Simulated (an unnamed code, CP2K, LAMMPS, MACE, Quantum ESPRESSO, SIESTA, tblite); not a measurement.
**How stiff is amorphous 30In2O3-70HfO2 (mol %) (83 atoms)? Programs compared**

Aim: pressure against volume for amorphous 30In2O3-70HfO2 (mol %) (83 atoms), with plane waves as the reference.

Results are calculated, not measured.

### Step 1. Set-up

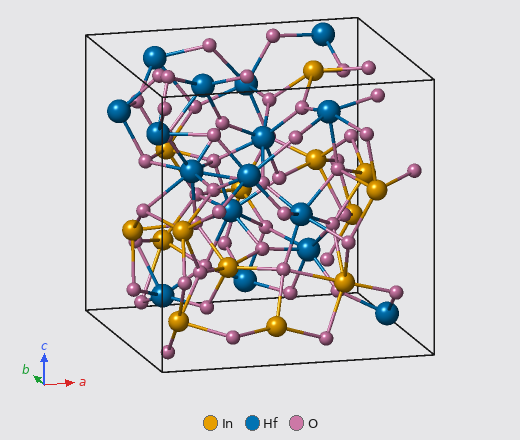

The cell (indium orange, hafnium blue, oxygen pink). Some periodic images of atoms are drawn too.

The cell holds 83 atoms (14 In, 16 Hf and 53 O), with edges of 10.45, 10.45 and 10.45 Å. Recipe: 83 atoms (14 Sc, 16 Zr, 53 O) placed at random at 4.52 g/cm³, melted at 5000 K for 10 ps at fixed volume with the Morse and Coulomb pair potential with partial charges (Pedone, Malavasi, Menziani, Cormack and Segre, J. Phys. Chem. B 110, 11780 (2006)). Quenched from 5000 K to 300 K at 200 K/ps and fixed volume, held 10 ps at zero pressure, then minimised at fixed cell. Then Sc was replaced by In, Zr was replaced by Hf and the cell scaled by 1.022 (the potential has no terms for the new elements, so the cell is a start for a DFT relaxation). Then the atoms were relaxed with MACE MP-0b3 medium in the fixed cell.

Bonds by pair of elements; cutoffs follow the first minimum of g(r), held within bounds set by covalent radii, and pairs that aren't listed don't count as bonded:

| pair A-B | cutoff (Å) | bonds | mean length (Å) | spread (Å) | shortest (Å) | B about A | A about B |
| --- | --- | --- | --- | --- | --- | --- | --- |
| O-Hf | 2.82 | 100 | 2.15 | 0.128 | 1.94 | 1.89 | 6.25 |
| O-In | 2.77 | 79 | 2.24 | 0.136 | 2.03 | 1.49 | 5.64 |

### Step 2. The reference input

Quantum ESPRESSO 7.5: Kohn-Sham DFT, PBE, SSSP efficiency 1.3.0 pseudopotentials, plane waves. Its input, pw.in, for the unchanged cell:

```
&control
  calculation = 'scf'
  pseudo_dir = './pseudo'
  outdir = './tmp'
  disk_io = 'none'
  tprnfor = .true.
  tstress = .true.
/
&system
  ibrav = 0
  nat = 83
  ntyp = 3
  ecutwfc = 60
  ecutrho = 480
  nosym = .true.
  occupations = 'smearing'
  smearing = 'fd'
  degauss = 0.003675
/
&electrons
  conv_thr = 4.1e-07
  electron_maxstep = 100
  mixing_beta = 0.4
  mixing_mode = 'plain'
  diagonalization = 'david'
/
ATOMIC_SPECIES
In 114.818 In.upf
Hf 178.490 Hf.upf
O 15.999 O.upf
CELL_PARAMETERS angstrom
10.44983 0.00000 0.00000
0.00000 10.44983 0.00000
0.00000 0.00000 10.44983
ATOMIC_POSITIONS crystal
In 0.80249 0.04790 0.60073
In 0.94191 0.86034 0.31968
In 0.12258 0.16655 0.46799
In 0.85735 0.39029 0.58050
[... 77 atom lines left out ...]
O 0.85660 0.57611 0.67450
O 0.73466 0.38359 0.40566
K_POINTS gamma
```

```console
$ OMP_NUM_THREADS=1 mpirun -np 4 pw.x -in pw.in > output.txt
```

Elapsed: 4.2 min, on 4 MPI ranks of Arm Neoverse V2, shared host; peak memory 3.9 GiB.

It converged with an r.m.s. force component of 0.080 eV/Å and a pressure of -4.1 GPa.

### Step 3. Programs and settings

Every level solves the same cells as single points. CPU time is summed over a level's finished runs, on a host shared with the other runs, so it is rough; the force column is the median over cells of the r.m.s. difference of force components from the reference.

| level | basis or training data | k-points | runs finished | CPU time | peak memory (GiB) | force difference (meV/Å) |
| --- | --- | --- | --- | --- | --- | --- |
| QE, PBE | plane waves, SSSP efficiency, 60/480 Ry | Γ | 3 of 3 | 51 min | 3.9 | reference |
| CP2K double zeta, PBE | DZVP-MOLOPT-SR, GTH-PBE potentials, 800 Ry | Γ | 3 of 3 | - | - | 144 |
| SIESTA DZP, PBE | DZP orbitals, shift 0.01 Ry, mesh 500 Ry | Γ | 3 of 3 | - | - | 106 |
| CP2K double zeta, RPBE | DZVP-MOLOPT-SR, GTH-PBE potentials, 800 Ry | Γ | 3 of 3 | - | - | 144 |
| MACE MP-0b3 medium | trained on PBE(+U) plane-wave data | - | 3 of 3 | - | - | 82 |
| MACE MPA-0 medium | trained on PBE(+U) plane-wave data | - | 3 of 3 | - | - | 90 |

Runs without a converged result: tblite GFN1-xTB, 3 single points (refused). A level enters a table below only where it finished every cell that the table needs.

The reference's own r.m.s. force component runs from 80 to 86 meV/Å over these cells. MACE MP-0b3 medium relaxed the atoms, so in the cells that it relaxed its own forces are small, and its entry isn't an independent test there.

### Step 4. Pressure against volume

The cell is scaled evenly, and at each volume MACE MP-0b3 medium relaxes the atoms again before the single points. The unchanged volume is 13.748 Å³ an atom. Pressures in GPa:

| level | -3 % | 0 | +3 % |
| --- | --- | --- | --- |
| QE, PBE | -0.78 | -4.05 | -6.49 |
| CP2K double zeta, PBE | -2.33 | -5.56 | -7.99 |
| SIESTA DZP, PBE | 0.96 | -2.56 | -5.20 |
| CP2K double zeta, RPBE | 0.73 | -2.61 | -5.14 |
| MACE MP-0b3 medium | -0.95 | -4.06 | -6.40 |
| MACE MPA-0 medium | -0.86 | -4.05 | -6.42 |

Energy less that of the unchanged cell at the same level, in meV an atom:

| level | -3 % | +3 % |
| --- | --- | --- |
| QE, PBE | -5.77 | 13.44 |
| CP2K double zeta, PBE | -8.18 | 15.79 |
| SIESTA DZP, PBE | -6.49 | 15.53 |
| CP2K double zeta, RPBE | -1.33 | 9.23 |
| MACE MP-0b3 medium | -6.63 | 13.39 |
| MACE MPA-0 medium | -6.43 | 13.81 |

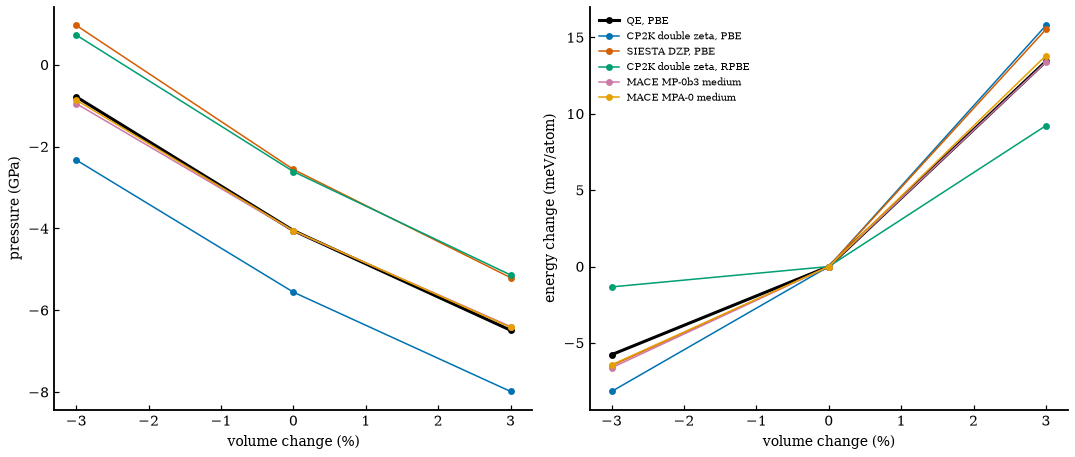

Pressure and energy against volume, by level.

### Step 5. Moduli

From the three volumes nearest the unchanged one: B from the slope of pressure against ln V and from the curvature of the energy, the pressure that the slope of the energy implies, and the volume change at which the printed pressure crosses zero (a dash if it doesn't within the range).

| level | B from pressures (GPa) | B from energies (GPa) | printed pressure (GPa) | pressure from energies (GPa) | zero pressure at (%) |
| --- | --- | --- | --- | --- | --- |
| QE, PBE | 95.2 | 99.2 | -4.05 | -3.73 | - |
| CP2K double zeta, PBE | 94.3 | 98.5 | -5.56 | -4.66 | - |
| SIESTA DZP, PBE | 102.8 | 117.0 | -2.56 | -4.28 | -2.2 |
| CP2K double zeta, RPBE | 97.8 | 102.2 | -2.61 | -2.05 | -2.4 |
| MACE MP-0b3 medium | 90.9 | 87.5 | -4.06 | -3.89 | - |
| MACE MPA-0 medium | 92.7 | 95.6 | -4.05 | -3.93 | - |

As a check by hand on the reference: from -3 to +3 % the pressure falls by 5.71 GPa while ln V grows by 0.0600, a ratio of 95.1 GPa.

Gap between the highest filled and the lowest empty level on the runs' k-points, in eV:

| level | -3 % | 0 | +3 % |
| --- | --- | --- | --- |
| QE, PBE | 1.91 | 1.77 | 1.65 |
| CP2K double zeta, PBE | 1.87 | 1.73 | 1.62 |
| SIESTA DZP, PBE | 1.85 | 1.71 | 1.60 |
| CP2K double zeta, RPBE | 1.96 | 1.82 | 1.71 |

### Step 6. Outcome

The plane-wave reference (PBE) gives a bulk modulus of 95.2 GPa from its pressures, at a volume where its pressure is -4.05 GPa, and the pressure stays negative over the whole range. Other programs at PBE: CP2K double zeta, PBE 94.3 GPa (-1 %) and SIESTA DZP, PBE 102.8 GPa (+8 %); their pressures lie -1.51 to +1.49 GPa from the reference's. Other functionals: CP2K double zeta, RPBE 97.8 GPa (+3 %); its pressure lies +1.44 GPa from the reference's.

Learned potentials: MACE MP-0b3 medium 90.9 GPa (-5 %) and MACE MPA-0 medium 92.7 GPa (-3 %); their pressures lie -0.01 to -0.00 GPa from the reference's. All slopes lie within 8 % of the reference's, while the pressures at one volume spread over 3.0 GPa, so the levels would settle at unlike volumes. Moduli from the energies run from 88 to 117 GPa and part from those from pressures by as much as +14 % (SIESTA DZP, PBE); they rest on small differences of energy, and for levels other than MACE MP-0b3 medium they hold the work of leftover forces. The reference's gap falls as the cell grows, from 1.91 eV at -3 % to 1.65 eV at +3 %.

**Limits.** The atoms follow MACE MP-0b3 medium, not each level's own minimum, so these moduli only approach relaxed ones and hang on that choice. Three points at finite strain give rough moduli, at the given volume rather than at zero pressure. Pressures at a fixed plane-wave cutoff or in a small atom-centred basis hold some basis error. The quench rate of 200 K/ps is many orders above laboratory rates, so the cell is likely richer in defects and strain than a real sample. The reference samples only Γ, in a cell whose shortest periodic width is 10 Å. Spin–orbit coupling is left out, which matters for the levels of the heavy elements. The reference isn't exact: its cutoffs and mesh weren't converged further here. SIESTA's automatically made basis is far from complete, and its potentials were converted by us (checked for H, C, O, Si, Ge and Ca alone). Where levels are smeared, the DFT runs use Fermi–Dirac occupations at 580 K (0.05 eV), and energies are free energies.

[Logs are printed without paths, hosts, clocks, repeated set-up lines and the standing remarks that a program may print on its own settings, such as how far it seeks lower states.]

[Hosts, paths, dates, database ids (printed as entryN), source tags and the programs' standing remarks are cut or masked in the printed files.]
